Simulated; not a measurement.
# GaH3+ (doublet): wave-function methods side by side at angle H3–Ga1–H4 = 170.9°, aug-cc-pVDZ

How much of the correlation energy of GaH3+ (doublet) does each wave-function method recover here?

Program: an electronic-structure code, Gaussian basis. Level of theory: aug-cc-pVDZ, core rule «outside noble gas», up to 14 orbitals frozen. These are calculated values, not measurements.

The runs, in order: UHF; CCSD(T) on ROHF; CCSD(T) on UHF; BCCD(T) on ROHF; CISD; CCSDT(Q) on ROHF; CCSDT(Q) on UHF; CASSCF and MRCISD+Q, 3 electrons in 3 orbitals; CASSCF and NEVPT2, 3 electrons in 3 orbitals; CASSCF and MRCISD+Q, 5 electrons in 7 orbitals; CASSCF and NEVPT2, 5 electrons in 7 orbitals; Full CI.

21 further runs of the same task are left out: 7 for a known fault of the program, 10 that didn't finish, 4 set aside as unsound or not needed.

## (1) The geometry

The geometry derives from a PBE0/def2-TZVP stationary point (not a proven minimum). One angle is set to the value named; bond lengths are kept. No spin-orbit coupling is included. The filled d shell of Ga may be among the frozen orbitals whatever the setting's name suggests; the logs give the count.

4 atoms, charge 1, spin multiplicity 2.

Atoms are counted from 1 here; the program's logs count them from 0.

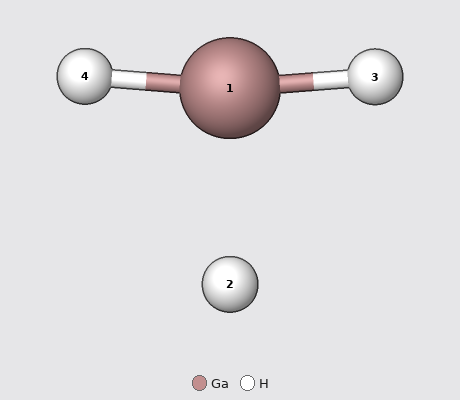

The structure; gallium pink, hydrogen white; atoms are numbered from 1 in the order of the file.

As a file:

```
Ga    0.0000    0.0253    0.0000
H     0.0000   -2.0473    0.0000
H     0.0000    0.1474   -1.5272
H     0.0000    0.1474    1.5272
```

In the tables R marks a restricted open-shell determinant and U an unrestricted one; 'pair' is the active space of 3 electrons in 3 orbitals; 'valence' is the active space of 5 electrons in 7 orbitals; energies count from the table's Hartree-Fock row.

## (2) UHF

File in.yaml:

```yaml
crystal:
  periodic: [false, false, false]
  atoms:
    - {symbol: Ga, position_ang: [0.000000, 0.025333, 0.000000]}
    - {symbol: H, position_ang: [0.000000, -2.047258, 0.000000]}
    - {symbol: H, position_ang: [0.000000, 0.147438, -1.527170]}
    - {symbol: H, position_ang: [0.000000, 0.147438, 1.527170]}
basis:
  gaussian: {orbitals: aug-cc-pVDZ}
total_charge: 1
magnetization: {spin_polarized: true, initial_magnetization: 1}
hamiltonian: {xc: hf}
output: {orbitals: {seedname: orbitals}}
```

Command:

```sh
$ dft run in.yaml --threads 1 --pin off --events-out ev --progress --plain --max-ram 2393MiB
```

Standard output:

```text
Functional definition: HF
  name "HF"
  cite "Fock, Z. Phys. 61, 126 (1930) doi:10.1007/BF01340294"
  parent pbe
  exchange = exact_x
  correlation = 0
659 factors; integrals over basis functions are off by at most 6.4e-4 eV
mean field evaluation 1: about -52369.7934 eV, gradient 7.1e0 eV
mean field evaluation 2: about -52369.7939 eV, gradient 7.1e0 eV
mean field evaluation 4: about -52370.6816 eV, gradient 6.3e-1 eV
mean field evaluation 8: about -52370.6911 eV, gradient 1.9e-3 eV
mean field -52370.69110729 eV, -1924.5874000635 hartree, gradient 2.3e-5 eV, S^2 0.752893; 0 other end points of the search recorded, 0 dependent functions left out
reference -52370.69110729 eV, -1924.5874000635 hartree; 17, 16 occupied and 46, 47 virtual orbitals, 659 factors
Total energy: -52370.69110729 eV, -1924.5874000635 hartree
```

It took 2.5 s on 1 thread of Intel Xeon at 2.50GHz, shared host.

From the report: ⟨S²⟩ of the determinant 0.753 (pure doublet: 0.75).

## (3) CCSD(T) on ROHF

Edit in.yaml of step 2 so:

```diff
@@ -10,4 +10,4 @@
 total_charge: 1
-magnetization: {spin_polarized: true, initial_magnetization: 1}
-hamiltonian: {xc: hf}
-output: {orbitals: {seedname: orbitals}}
+magnetization: {spin_polarized: false, initial_magnetization: 1}
+correlation: {method: ccsd_t, electrons: outside_noble_gas}
+output: {forces: true}
```

The command is unchanged.

Standard output:

```text
Functional definition: HF
  name "HF"
  cite "Fock, Z. Phys. 61, 126 (1930) doi:10.1007/BF01340294"
  parent pbe
  exchange = exact_x
  correlation = 0
659 factors; integrals over basis functions are off by at most 6.4e-4 eV
mean field evaluation 1: about -52369.7318 eV, gradient 8.5e0 eV
mean field evaluation 2: about -52369.7323 eV, gradient 8.5e0 eV
mean field evaluation 4: about -52370.6723 eV, gradient 5.9e-1 eV
mean field evaluation 8: about -52370.6742 eV, gradient 1.4e-4 eV
mean field evaluation 16: about -52370.6742 eV, gradient 4.6e-7 eV
mean field -52370.67420064 eV, -1924.5867787557 hartree, gradient 4.6e-7 eV, S^2 0.750000; 0 other end points of the search recorded, 0 dependent functions left out
14 core orbitals not correlated: weight in the atoms' cores, before any rotation towards them, 0.997 or more for the frozen orbitals, at most 0.001 for the correlated occupied ones
reference -52370.67420064 eV, -1924.5867787557 hartree; 3, 2 occupied and 46, 47 virtual orbitals, 659 factors
second order -1.45036122 eV of doubles, -0.00900422 eV of singles
cycle   1  -1.79440532 eV  change   -3.3e-1 eV  update   4.8e-2
cycle   2  -1.94622455 eV  change   -1.5e-1 eV  update   2.0e-2
cycle   3  -1.95450547 eV  change   -8.3e-3 eV  update   7.0e-3
cycle   4  -1.95631001 eV  change   -1.8e-3 eV  update   2.7e-3
cycle   5  -1.95670788 eV  change   -4.0e-4 eV  update   1.1e-3
cycle   6  -1.95676620 eV  change   -5.8e-5 eV  update   4.3e-4
cycle   7  -1.95691594 eV  change   -1.5e-4 eV  update   1.5e-4
cycle   8  -1.95690252 eV  change    1.3e-5 eV  update   4.0e-5
cycle   9  -1.95688944 eV  change    1.3e-5 eV  update   1.2e-5
cycle  10  -1.95689494 eV  change   -5.5e-6 eV  update   3.7e-6
perturbative correction -0.02404766 eV, -0.0008837351 hartree
the calculation of the forces begins
Total energy: -52372.65514324 eV, -1924.6595770535 hartree
Atom 0 at     0.000000     0.025333     0.000000 Å, force     0.000000     0.147291    -0.000000 eV/Å
Atom 1 at     0.000000    -2.047258     0.000000 Å, force    -0.000000    -0.197905    -0.000000 eV/Å
Atom 2 at     0.000000     0.147438    -1.527170 Å, force     0.000000     0.025307    -0.283623 eV/Å
Atom 3 at     0.000000     0.147438     1.527170 Å, force    -0.000000     0.025307     0.283623 eV/Å
Dipole moment:    -0.000000    -0.202963     0.000000 e Å
```

It took 13 s on 1 thread of Intel Xeon at 2.50GHz, shared host.

From the report: correlation -1.9809 eV; T1 0.019; largest double amplitude 0.05.

## (4) CCSD(T) on UHF

Edit in.yaml of step 3 so:

```diff
@@ -10,3 +10,3 @@
 total_charge: 1
-magnetization: {spin_polarized: false, initial_magnetization: 1}
+magnetization: {spin_polarized: true, initial_magnetization: 1}
 correlation: {method: ccsd_t, electrons: outside_noble_gas}
```

The command is unchanged.

Standard output:

```text
Functional definition: HF
  name "HF"
  cite "Fock, Z. Phys. 61, 126 (1930) doi:10.1007/BF01340294"
  parent pbe
  exchange = exact_x
  correlation = 0
659 factors; integrals over basis functions are off by at most 6.4e-4 eV
mean field evaluation 1: about -52369.7934 eV, gradient 7.1e0 eV
mean field evaluation 2: about -52369.7939 eV, gradient 7.1e0 eV
mean field evaluation 4: about -52370.6816 eV, gradient 6.3e-1 eV
mean field evaluation 8: about -52370.6911 eV, gradient 1.9e-3 eV
mean field evaluation 16: about -52370.6911 eV, gradient 1.4e-6 eV
mean field -52370.69110729 eV, -1924.5874000635 hartree, gradient 1.4e-6 eV, S^2 0.752893; 0 other end points of the search recorded, 0 dependent functions left out
14 core orbitals not correlated: weight in the atoms' cores, before any rotation towards them, 0.997 or more for the frozen orbitals, at most 0.001 for the correlated occupied ones
reference -52370.69110729 eV, -1924.5874000635 hartree; 3, 2 occupied and 46, 47 virtual orbitals, 659 factors
second order -1.44825736 eV of doubles, -0.00000000 eV of singles
cycle   1  -1.78162325 eV  change   -3.3e-1 eV  update   4.7e-2
cycle   2  -1.93096499 eV  change   -1.5e-1 eV  update   1.9e-2
cycle   3  -1.93842571 eV  change   -7.5e-3 eV  update   6.3e-3
cycle   4  -1.94019078 eV  change   -1.8e-3 eV  update   2.6e-3
cycle   5  -1.94063189 eV  change   -4.4e-4 eV  update   1.1e-3
cycle   6  -1.94070339 eV  change   -7.2e-5 eV  update   4.2e-4
cycle   7  -1.94084479 eV  change   -1.4e-4 eV  update   1.4e-4
cycle   8  -1.94082905 eV  change    1.6e-5 eV  update   3.9e-5
cycle   9  -1.94081679 eV  change    1.2e-5 eV  update   1.3e-5
cycle  10  -1.94082221 eV  change   -5.4e-6 eV  update   3.7e-6
cycle  11  -1.94082311 eV  change   -8.9e-7 eV  update   1.3e-6
perturbative correction -0.02387478 eV, -0.0008773822 hartree
the calculation of the forces begins
Total energy: -52372.65580518 eV, -1924.6596013792 hartree
Atom 0 at     0.000000     0.025333     0.000000 Å, force    -0.000000     0.144424     0.000000 eV/Å
Atom 1 at     0.000000    -2.047258     0.000000 Å, force     0.000000    -0.194977     0.000000 eV/Å
Atom 2 at     0.000000     0.147438    -1.527170 Å, force    -0.000000     0.025276    -0.283859 eV/Å
Atom 3 at     0.000000     0.147438     1.527170 Å, force    -0.000000     0.025276     0.283859 eV/Å
Dipole moment:    -0.000000    -0.202945     0.000000 e Å
```

Run time: 12 s. Hardware: 1 thread of Intel Xeon at 2.50GHz, shared host.

From the report: ⟨S²⟩ of the determinant 0.753 (pure doublet: 0.75); correlation -1.9647 eV; T1 0.013; largest double amplitude 0.05.

## (5) BCCD(T) on ROHF

Edit in.yaml of step 4 so:

```diff
@@ -10,4 +10,3 @@
 total_charge: 1
-magnetization: {spin_polarized: true, initial_magnetization: 1}
-correlation: {method: ccsd_t, electrons: outside_noble_gas}
-output: {forces: true}
+magnetization: {spin_polarized: false, initial_magnetization: 1}
+correlation: {method: bccd_t, electrons: outside_noble_gas}
```

Same command.

Standard output:

```text
Functional definition: HF
  name "HF"
  cite "Fock, Z. Phys. 61, 126 (1930) doi:10.1007/BF01340294"
  parent pbe
  exchange = exact_x
  correlation = 0
659 factors; integrals over basis functions are off by at most 6.4e-4 eV
mean field evaluation 1: about -52369.7318 eV, gradient 8.5e0 eV
mean field evaluation 2: about -52369.7323 eV, gradient 8.5e0 eV
mean field evaluation 4: about -52370.6723 eV, gradient 5.9e-1 eV
mean field evaluation 8: about -52370.6742 eV, gradient 1.4e-4 eV
mean field evaluation 16: about -52370.6742 eV, gradient 4.6e-7 eV
mean field -52370.67420064 eV, -1924.5867787557 hartree, gradient 4.6e-7 eV, S^2 0.750000; 0 other end points of the search recorded, 0 dependent functions left out
14 core orbitals not correlated: weight in the atoms' cores, before any rotation towards them, 0.997 or more for the frozen orbitals, at most 0.001 for the correlated occupied ones
reference -52370.67420064 eV, -1924.5867787557 hartree; 3, 2 occupied and 46, 47 virtual orbitals, 659 factors
second order -1.45036122 eV of doubles, -0.00900422 eV of singles
cycle   1  -1.80055643 eV  change   -3.4e-1 eV  update   4.8e-2
cycle   2  -1.95073386 eV  change   -1.5e-1 eV  update   2.0e-2
cycle   3  -1.95627730 eV  change   -5.5e-3 eV  update   7.3e-3
cycle   4  -1.95708055 eV  change   -8.0e-4 eV  update   2.8e-3
cycle   5  -1.95696155 eV  change    1.2e-4 eV  update   1.2e-3
cycle   6  -1.95691987 eV  change    4.2e-5 eV  update   4.3e-4
cycle   7  -1.95710234 eV  change   -1.8e-4 eV  update   1.5e-4
cycle   8  -1.95707979 eV  change    2.3e-5 eV  update   4.1e-5
cycle   9  -1.95706641 eV  change    1.3e-5 eV  update   1.4e-5
cycle  10  -1.95707418 eV  change   -7.8e-6 eV  update   4.2e-6
cycle  11  -1.95707554 eV  change   -1.4e-6 eV  update   1.4e-6
perturbative correction -0.02441797 eV, -0.0008973439 hartree
Total energy: -52372.65569415 eV, -1924.6595972991 hartree
```

It took 8 s on 1 thread of Intel Xeon at 2.50GHz, shared host.

From the report: correlation -1.9815 eV; largest double amplitude 0.05.

## (6) CISD

Edit in.yaml of step 5 so:

```diff
@@ -11,2 +11,2 @@
 magnetization: {spin_polarized: false, initial_magnetization: 1}
-correlation: {method: bccd_t, electrons: outside_noble_gas}
+correlation: {active_space: {ras: {orbitals: [2, 1, 46], electrons: 5, max_holes: 2, max_particles: 2}, fixed_orbitals: true}}
```

Launched as before.

Standard output:

```text
Functional definition: HF
  name "HF"
  cite "Fock, Z. Phys. 61, 126 (1930) doi:10.1007/BF01340294"
  parent pbe
  exchange = exact_x
  correlation = 0
659 factors; integrals over basis functions are off by at most 6.4e-4 eV
mean field evaluation 1: about -52369.7318 eV, gradient 8.5e0 eV
mean field evaluation 2: about -52369.7323 eV, gradient 8.5e0 eV
mean field evaluation 4: about -52370.6723 eV, gradient 5.9e-1 eV
mean field evaluation 8: about -52370.6742 eV, gradient 1.4e-4 eV
mean field -52370.67420064 eV, -1924.5867787557 hartree, gradient 4.6e-7 eV, S^2 0.750000; 0 other end points of the search recorded, 0 dependent functions left out
reference -52370.67420064 eV, -1924.5867787557 hartree; 17, 16 occupied and 46, 47 virtual orbitals, 659 factors
state -52372.59337952 eV, -1924.6573072785 hartree
Total energy: -52372.59337952 eV, -1924.6573072785 hartree
```

Run time: 4.6 s. Hardware: 1 thread of Intel Xeon at 2.50GHz, shared host.

From the report: 6,976 determinants.

## (7) CCSDT(Q) on ROHF

Edit in.yaml of step 6 so:

```diff
@@ -11,2 +11,2 @@
 magnetization: {spin_polarized: false, initial_magnetization: 1}
-correlation: {active_space: {ras: {orbitals: [2, 1, 46], electrons: 5, max_holes: 2, max_particles: 2}, fixed_orbitals: true}}
+correlation: {method: ccsdt_q, electrons: outside_noble_gas}
```

Same command.

Standard output:

```text
Functional definition: HF
  name "HF"
  cite "Fock, Z. Phys. 61, 126 (1930) doi:10.1007/BF01340294"
  parent pbe
  exchange = exact_x
  correlation = 0
1119 factors; integrals over basis functions are off by at most 2.2e-7 eV
mean field evaluation 1: about -52369.7319 eV, gradient 8.5e0 eV
mean field evaluation 2: about -52369.7324 eV, gradient 8.5e0 eV
mean field evaluation 4: about -52370.6723 eV, gradient 5.9e-1 eV
mean field evaluation 8: about -52370.6743 eV, gradient 1.4e-4 eV
mean field evaluation 16: about -52370.6743 eV, gradient 4.7e-7 eV
mean field -52370.67427656 eV, -1924.5867815457 hartree, gradient 4.7e-7 eV, S^2 0.750000; 0 other end points of the search recorded, 0 dependent functions left out
14 core orbitals not correlated: weight in the atoms' cores, before any rotation towards them, 0.997 or more for the frozen orbitals, at most 0.001 for the correlated occupied ones
reference -52370.67427656 eV, -1924.5867815457 hartree; 3, 2 occupied and 46, 47 virtual orbitals, 1119 factors
second order -1.45037094 eV of doubles, -0.00900421 eV of singles
cycle   1  -1.79440924 eV  change   -3.3e-1 eV  update   4.9e-2
cycle   2  -1.97078918 eV  change   -1.8e-1 eV  update   2.2e-2
cycle   3  -1.98517255 eV  change   -1.4e-2 eV  update   8.4e-3
cycle   4  -1.99036067 eV  change   -5.2e-3 eV  update   4.0e-3
cycle   5  -1.99045955 eV  change   -9.9e-5 eV  update   1.7e-3
cycle   6  -1.99054278 eV  change   -8.3e-5 eV  update   7.1e-4
cycle   7  -1.99084823 eV  change   -3.1e-4 eV  update   2.9e-4
cycle   8  -1.99087542 eV  change   -2.7e-5 eV  update   1.0e-4
cycle   9  -1.99084572 eV  change    3.0e-5 eV  update   3.0e-5
cycle  10  -1.99085289 eV  change   -7.2e-6 eV  update   1.1e-5
cycle  11  -1.99085421 eV  change   -1.3e-6 eV  update   4.7e-6
cycle  12  -1.99085428 eV  change   -7.8e-8 eV  update   2.1e-6
cycle  13  -1.99085272 eV  change    1.6e-6 eV  update   8.6e-7
cycle  14  -1.99085239 eV  change    3.3e-7 eV  update   3.3e-7
perturbative correction -0.00059125 eV, -0.0000217280 hartree
Total energy: -52372.66572020 eV, -1924.6599657495 hartree
```

It took 43 s on 1 thread of Intel Xeon at 2.50GHz, shared host; peak memory 0.35 GiB.

From the report: correlation -1.9914 eV; T1 0.020; largest double amplitude 0.05.

## (8) CCSDT(Q) on UHF

Edit in.yaml of step 7 so:

```diff
@@ -10,3 +10,3 @@
 total_charge: 1
-magnetization: {spin_polarized: false, initial_magnetization: 1}
+magnetization: {spin_polarized: true, initial_magnetization: 1}
 correlation: {method: ccsdt_q, electrons: outside_noble_gas}
```

Launched as before.

Standard output:

```text
Functional definition: HF
  name "HF"
  cite "Fock, Z. Phys. 61, 126 (1930) doi:10.1007/BF01340294"
  parent pbe
  exchange = exact_x
  correlation = 0
1119 factors; integrals over basis functions are off by at most 2.2e-7 eV
mean field evaluation 1: about -52369.7935 eV, gradient 7.1e0 eV
mean field evaluation 2: about -52369.7940 eV, gradient 7.1e0 eV
mean field evaluation 4: about -52370.6816 eV, gradient 6.3e-1 eV
mean field evaluation 8: about -52370.6912 eV, gradient 1.9e-3 eV
mean field evaluation 16: about -52370.6912 eV, gradient 1.3e-6 eV
mean field -52370.69118315 eV, -1924.5874028514 hartree, gradient 1.3e-6 eV, S^2 0.752893; 0 other end points of the search recorded, 0 dependent functions left out
14 core orbitals not correlated: weight in the atoms' cores, before any rotation towards them, 0.997 or more for the frozen orbitals, at most 0.001 for the correlated occupied ones
reference -52370.69118315 eV, -1924.5874028514 hartree; 3, 2 occupied and 46, 47 virtual orbitals, 1119 factors
second order -1.44826709 eV of doubles, -0.00000000 eV of singles
cycle   1  -1.78162720 eV  change   -3.3e-1 eV  update   4.9e-2
cycle   2  -1.95532400 eV  change   -1.7e-1 eV  update   2.2e-2
cycle   3  -1.96874584 eV  change   -1.3e-2 eV  update   7.8e-3
cycle   4  -1.97385411 eV  change   -5.1e-3 eV  update   3.8e-3
cycle   5  -1.97410981 eV  change   -2.6e-4 eV  update   1.7e-3
cycle   6  -1.97422658 eV  change   -1.2e-4 eV  update   6.9e-4
cycle   7  -1.97451815 eV  change   -2.9e-4 eV  update   2.8e-4
cycle   8  -1.97453637 eV  change   -1.8e-5 eV  update   1.0e-4
cycle   9  -1.97450777 eV  change    2.9e-5 eV  update   2.9e-5
cycle  10  -1.97451528 eV  change   -7.5e-6 eV  update   1.1e-5
cycle  11  -1.97451675 eV  change   -1.5e-6 eV  update   4.5e-6
cycle  12  -1.97451685 eV  change   -9.3e-8 eV  update   1.9e-6
cycle  13  -1.97451539 eV  change    1.5e-6 eV  update   8.0e-7
cycle  14  -1.97451502 eV  change    3.7e-7 eV  update   3.2e-7
perturbative correction -0.00058148 eV, -0.0000213689 hartree
Total energy: -52372.66627965 eV, -1924.6599863089 hartree
```

Wall time 38 s (1 thread of Intel Xeon at 2.50GHz, shared host); peak memory 0.34 GiB.

From the report: ⟨S²⟩ of the determinant 0.753 (pure doublet: 0.75); correlation -1.9751 eV; T1 0.014; largest double amplitude 0.05.

## (9) CASSCF and MRCISD+Q, 3 electrons in 3 orbitals

Edit in.yaml of step 8 so:

```diff
@@ -10,3 +10,3 @@
 total_charge: 1
-magnetization: {spin_polarized: true, initial_magnetization: 1}
-correlation: {method: ccsdt_q, electrons: outside_noble_gas}
+magnetization: {spin_polarized: false, initial_magnetization: 1}
+correlation: {method: fic_mrcisd_q, electrons: outside_noble_gas, active_space: {window: {electrons: 3, orbitals: 3}}}
```

Launched as before.

Standard output:

```text
Functional definition: HF
  name "HF"
  cite "Fock, Z. Phys. 61, 126 (1930) doi:10.1007/BF01340294"
  parent pbe
  exchange = exact_x
  correlation = 0
659 factors; integrals over basis functions are off by at most 6.4e-4 eV
mean field evaluation 1: about -52369.7318 eV, gradient 8.5e0 eV
mean field evaluation 2: about -52369.7323 eV, gradient 8.5e0 eV
mean field evaluation 4: about -52370.6723 eV, gradient 5.9e-1 eV
mean field evaluation 8: about -52370.6742 eV, gradient 1.4e-4 eV
mean field -52370.67420064 eV, -1924.5867787557 hartree, gradient 4.6e-7 eV, S^2 0.750000; 0 other end points of the search recorded, 0 dependent functions left out
reference -52370.67420064 eV, -1924.5867787557 hartree; 17, 16 occupied and 46, 47 virtual orbitals, 659 factors
state -52371.09916193 eV, -1924.6023957948 hartree
contracted CI cycle   1: correlation 0.00000000 eV, 0.0000000000 hartree, residual 8.79e0 eV
contracted CI cycle   2: correlation -1.43864422 eV, -0.0528691998 hartree, residual 1.84e0 eV
contracted CI cycle   3: correlation -1.50931584 eV, -0.0554663340 hartree, residual 6.84e-1 eV
contracted CI cycle   4: correlation -1.52020728 eV, -0.0558665869 hartree, residual 2.75e-1 eV
contracted CI cycle   5: correlation -1.52210781 eV, -0.0559364303 hartree, residual 1.01e-1 eV
contracted CI cycle   6: correlation -1.52235656 eV, -0.0559455719 hartree, residual 4.62e-2 eV
contracted CI cycle   7: correlation -1.52240109 eV, -0.0559472083 hartree, residual 1.70e-2 eV
contracted CI cycle   8: correlation -1.52240787 eV, -0.0559474571 hartree, residual 6.79e-3 eV
contracted CI cycle   9: correlation -1.52240897 eV, -0.0559474977 hartree, residual 2.49e-3 eV
contracted CI cycle  10: correlation -1.52240913 eV, -0.0559475036 hartree, residual 9.98e-4 eV
contracted CI cycle  11: correlation -1.52240915 eV, -0.0559475044 hartree, residual 3.42e-4 eV
state -52371.09916193 eV, -1924.6023957948 hartree; corrected -52372.68495767 eV, -1924.6606727134 hartree
Total energy: -52372.68495767 eV, -1924.6606727134 hartree
```

Run time: 11 s. Hardware: 1 thread of Intel Xeon at 2.50GHz, shared host.

From the report: 9 determinants; active occupations 1.97, 1.00, 0.03.

## (10) CASSCF and NEVPT2, 3 electrons in 3 orbitals

Edit in.yaml of step 9 so:

```diff
@@ -11,2 +11,2 @@
 magnetization: {spin_polarized: false, initial_magnetization: 1}
-correlation: {method: fic_mrcisd_q, electrons: outside_noble_gas, active_space: {window: {electrons: 3, orbitals: 3}}}
+correlation: {method: sc_nevpt2, electrons: outside_noble_gas, active_space: {window: {electrons: 3, orbitals: 3}}}
```

Launched as before.

Standard output:

```text
Functional definition: HF
  name "HF"
  cite "Fock, Z. Phys. 61, 126 (1930) doi:10.1007/BF01340294"
  parent pbe
  exchange = exact_x
  correlation = 0
659 factors; integrals over basis functions are off by at most 6.4e-4 eV
mean field evaluation 1: about -52369.7318 eV, gradient 8.5e0 eV
mean field evaluation 2: about -52369.7323 eV, gradient 8.5e0 eV
mean field evaluation 4: about -52370.6723 eV, gradient 5.9e-1 eV
mean field evaluation 8: about -52370.6742 eV, gradient 1.4e-4 eV
mean field -52370.67420064 eV, -1924.5867787557 hartree, gradient 4.6e-7 eV, S^2 0.750000; 0 other end points of the search recorded, 0 dependent functions left out
reference -52370.67420064 eV, -1924.5867787557 hartree; 17, 16 occupied and 46, 47 virtual orbitals, 659 factors
state -52371.09916193 eV, -1924.6023957948 hartree
state -52371.09916193 eV, -1924.6023957948 hartree; corrected -52372.16156133 eV, -1924.6414382528 hartree
Total energy: -52372.16156133 eV, -1924.6414382528 hartree
```

Wall time 9.5 s (1 thread of Intel Xeon at 2.50GHz, shared host).

From the report: 9 determinants; active occupations 1.97, 1.00, 0.03.

(Continued in part 2 of 2.)
